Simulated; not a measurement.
# MoS2 (2H monolayer): spin-orbit coupling beyond the local functionals

Aim: the spin-orbit change of the gap of MoS2 (2H monolayer).

Method: density functionals with and without spin-orbit coupling, plane waves, PAW.

**Experimental background.**

- Gap 2.161 ± 0.003 eV: free-particle direct gap at K; magneto-absorption of Rydberg excitons; 4 K; monolayer (exfoliated monolayer encapsulated in hBN, sample 1) (“Revealing exciton masses and dielectric properties of monolayer semiconductors with high magnetic fields”, 2019, pmc:6744484).

- Gap 2.5 eV: fundamental (single-particle) direct gap, lower bound from photocurrent onset; photocurrent spectroscopy; 77 K; monolayer (suspended monolayer device) (“Probing excitonic states in suspended two-dimensional semiconductors by photocurrent spectroscopy”, 2014, pmc:4198869).

- Gap 2.7 ± 0.01 eV: quasiparticle gap at K, electron density 1.8e12 cm-2; photoluminescence excitation spectroscopy; 80 K; monolayer on SiO2/Si (“Optically discriminating carrier-induced quasiparticle band gap and exciton energy renormalization in monolayer MoS2”, 2017, arxiv:1712.00820).

- Gap 1.85 eV: optical gap, exciton emission peak from PL; photoluminescence, 532 nm; 300 K; monolayer (CVD-grown monolayer) on SiO2/Si (“Enhancing and controlling valley magnetic response in MoS2/WS2 heterostructures by all-optical route”, 2019, pmc:6748949).

- Gap 1.83 eV: direct optical gap (absorption threshold, includes excitonic effects); spectroscopic ellipsometry, absorption edge extrapolation; monolayer (CVD-grown monolayer transferred to fused silica) on fused silica (“Broad Band Optical Properties of Large Area Monolayer CVD Molybdenum Disulfide”, 2014, arxiv:1407.6997).

This is a selection; 32 further reports are not listed.

This is a report of a sequence of runs, with most program output left out.

## (1) The structure

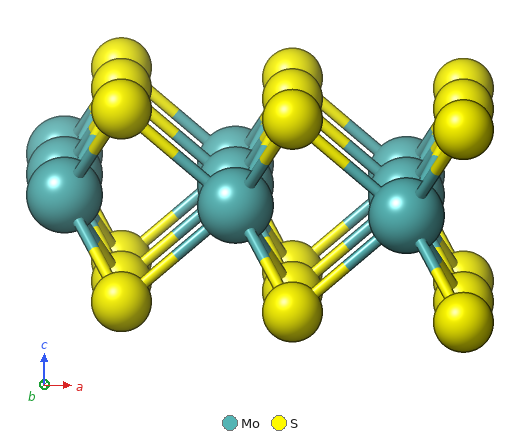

Start, viewed nearly edge on; molybdenum teal, sulfur yellow. 3×3×1 cells are drawn.

The cell holds 3 atoms: 1 Mo and 2 S. Its edges and angles: a = 3.185 Å, b = 3.185 Å, c = 30.573 Å, α = 90.0°, β = 90.0°, γ = 120.0°. Vacuum lies along c.

The structure was relaxed with PBE. The runs that relaxed it are not among those shown. The default PAW set here is soft_2. Its files were made with PBE. The Coulomb interaction is cut off across the vacuum.

## (2) HSE06, 6×6×1 mesh

This step: DFT, HSE06, plane waves, PAW.

Input file input.yaml:

```yaml
crystal:
  lattice:
    - [3.1851853688, 0.0, 0.0]
    - [-1.5925926844, 2.7584514451, 0.0]
    - [0.0, 0.0, 30.5725179208]
  atoms:
    - { symbol: Mo, position: [0.3333333333, 0.6666666667, 0.2943820337] }
    - { symbol: S, position: [0.6666666667, 0.3333333333, 0.3454928688] }
    - { symbol: S, position: [0.6666666667, 0.3333333333, 0.2432711985] }
  periodic: [true, true, false]
kpoints:
  mp_grid: { grid: [6, 6, 1] }
  band_path:
    path: [[0.0, 0.0, 0.0], [0.5, 0.0, 0.0], [0.3333333333, 0.3333333333, 0.0]]
    npoints: 1
hamiltonian:
  xc: hse06
scf:
  occupations: { method: fixed }
  n_extra_bands: 5
output:
  eigenvalues: true
```

On the command line:

```bash
> dft run input.yaml --threads 2 --pin off --max-ram 92160MiB --backend cuda --events-out ev --progress --plain --runs-dir out --devices 1 --max-vram 13GiB  # rebuilt from the run's record
```

Run time: 15 s. Hardware: 1 × NVIDIA H100 80GB HBM3 (shared by 6 runs) with 2 threads of AMD EPYC 7R13 (Zen 3), shared host; peak memory 1.6 GiB.

This step gave:

```
gap                     : 2.132 eV
valence top at          : K
conduction bottom at    : K
least direct gap        : 2.132 eV
exact-exchange fraction : 0.25
```

The gap is direct, at (0.333, 0.333, 0.000).

## (3) HSE06+SOC, 6×6×1 mesh

The many-body steps leave out spin-orbit coupling, so its effect is taken from a two-component run, with twice the bands.

This step: DFT, HSE06 with spin-orbit coupling, plane waves, PAW.

Changes to input.yaml since step 2:

```diff
@@ -19,3 +19,6 @@
   occupations: { method: fixed }
-  n_extra_bands: 5
+  n_extra_bands: 10
+magnetization:
+  noncollinear: true
+  spin_orbit: true
 output:
```

Run time: 29 s. Hardware: 1 × NVIDIA H100 80GB HBM3 (shared by 6 runs) with 2 threads; peak memory 1.9 GiB.

Numbers from this step:

| Property | Result |
| --- | --- |
| gap | 2.025 eV |
| valence top at | K |
| conduction bottom at | K |
| least direct gap | 2.025 eV |
| exact-exchange fraction | 0.25 |

The gap stands −0.11 eV against HSE06.

## (4) Together

Times are wall times on 1 × NVIDIA H100 80GB HBM3 (shared by 6 runs) with 2 threads of AMD EPYC 7R13 (Zen 3), shared host, good to a factor of about two.

```
level  gap (eV)  with coupling (eV)  change (eV)  time  with coupling
HSE06      2.13                2.02        −0.11  15 s           29 s
```

## (5) Outcome

```yaml
hse06: 2.13 eV
hse06_soc: 2.02 eV
```

**Reading.** Spin-orbit coupling changes the gap by −0.11 eV and the least direct gap by −0.11 eV. Against experiment, by HSE06+SOC: the direct gap of 2.02 eV lies −0.14 eV from the measured 2.161 ± 0.003 eV (electronic, 4 K, encapsulated, 2019); the direct gap of 2.02 eV lies −0.48 eV from the measured 2.5 eV (electronic, 77 K, lower bound, suspended, 2014); the gap of 2.02 eV lies −0.68 eV from the measured 2.7 ± 0.01 eV (electronic, 80 K, on SiO2/Si, 2017); the direct gap of 2.02 eV lies +0.17 eV from the measured 1.85 eV (exciton, 300 K, on SiO2/Si, 2019); the direct gap of 2.02 eV lies +0.19 eV from the measured 1.83 eV (exciton, on fused silica, 2014). An exciton line or allowed optical edge lies below the quasiparticle gap by the binding energy; a forbidden edge can push the onset above it. The computed sheet is free-standing; a substrate or cover screens it further and lowers both gap and binding, while the exciton line moves little. The lattice is static and excitons are left out.

[Paths, hosts, dates, memory and timing lines, banners, echoed tables and standing remarks are left out of the program output.]

[Logs are printed without paths, hosts, clocks, repeated set-up lines and the standing remarks that a program may print on its own settings, such as how far it seeks lower states.]

[Runs of the session that timed out or met a known fault of the program may be left out.]

[Cells called generated may have been cut or substituted from an entry of the Crystallography Open Database or the Materials Project.]

[Hosts, paths, dates, database ids (printed as entryN), source tags and the programs' standing remarks are cut or masked in the printed files.]
